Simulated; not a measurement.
# CaS: Seebeck coefficient against doping

Oldhamite (CaS) (space group Fm3̄m, No. 225), a = 5.686 Å. The bands were computed in Quantum ESPRESSO with LDA on 16 × 16 × 16 k-points. The curves assume rigid bands and one relaxation time τ for all carriers.

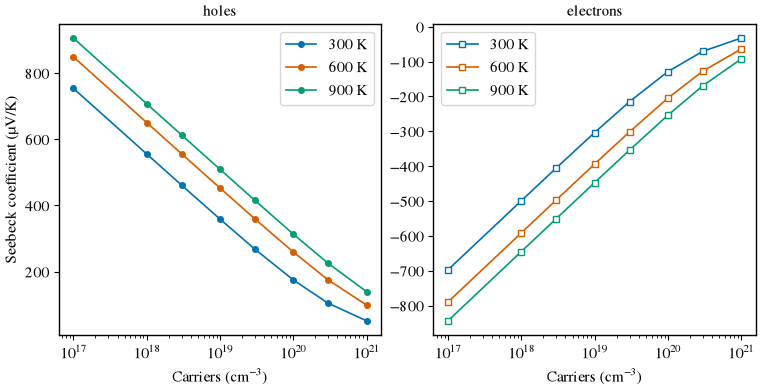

At 300 K and 10²⁰ carriers per cm³, S is 175 µV/K for holes and −129 µV/K for electrons. The larger value goes with the band edge that holds more states: the density-of-states masses at 300 K are 1.6 m_e for holes and 1.0 m_e for electrons, all valleys counted. Between 10¹⁸ and 10¹⁹ cm⁻³ |S| of holes falls by 197 µV/K, close to (k_B/e) ln 10 = 198 µV/K, the step per tenfold doping when carriers are few enough for Boltzmann statistics. From 10²⁰ to 10²¹ cm⁻³ |S| of holes falls by only 124 µV/K; at the heavier doping the Fermi level lies 0.20 eV inside the band. At every doping shown |S| is larger at 900 K than at 300 K.

Measured cost of this study's runs, whether or not they are used above (LDA, CaS, 2 atoms), on shared hosts:

| program | run | k-mesh | cutoff | dense mesh | hardware | runs | wall time |
| --- | --- | --- | --- | --- | --- | --- | --- |
| Quantum ESPRESSO's pw.x | SCF | 6×6×6 | 72 Ry | – | 4 MPI ranks of Intel Xeon 6975P-C (Granite Rapids) | 7 | 2.4 to 5 s each |
| Quantum ESPRESSO's pw.x | SCF | 8×8×8 | 72 Ry | – | 4 MPI ranks of Intel Xeon 6975P-C (Granite Rapids) | 1 | 5.5 s |
| Quantum ESPRESSO's pw.x | states at fixed density | 20×20×20 | 72 Ry | 20×20×20 | 4 MPI ranks of Intel Xeon 6975P-C (Granite Rapids) | 1 | 29 s |
| Quantum ESPRESSO's pw.x | bands at fixed density | – | 72 Ry | – | 4 MPI ranks of Intel Xeon 6975P-C (Granite Rapids) | 7 | 1.3 to 12 s each |
| Quantum ESPRESSO's ph.x | phonons by linear response | 8×8×8 | 72 Ry | – | 4 MPI ranks of Intel Xeon 6975P-C (Granite Rapids) | 1 | 67 s |
| Quantum ESPRESSO's dynmat.x | zone-centre modes, IR and Raman | 8×8×8 | 72 Ry | – | 1 thread of Intel Xeon 6975P-C (Granite Rapids) | 2 | 0.57 s each |
| Quantum ESPRESSO's pw.x | SCF | 8×8×8 | 40 Ry | – | 4 MPI ranks of Intel Xeon 6975P-C (Granite Rapids) | 1 | 3.1 s |
| Quantum ESPRESSO's pw.x | states at fixed density | 16×16×16 | 40 Ry | 16×16×16 | 4 MPI ranks of Intel Xeon 6975P-C (Granite Rapids) | 1 | 6.3 s |
| Quantum ESPRESSO's pw.x | bands at fixed density | – | 40 Ry | – | 4 MPI ranks of Intel Xeon 6975P-C (Granite Rapids) | 1 | 5.1 s |

Each time is that of one step. Some steps read the files of earlier runs, which need not all be listed here.

[This study's Quantum ESPRESSO runs used version 7.5.]
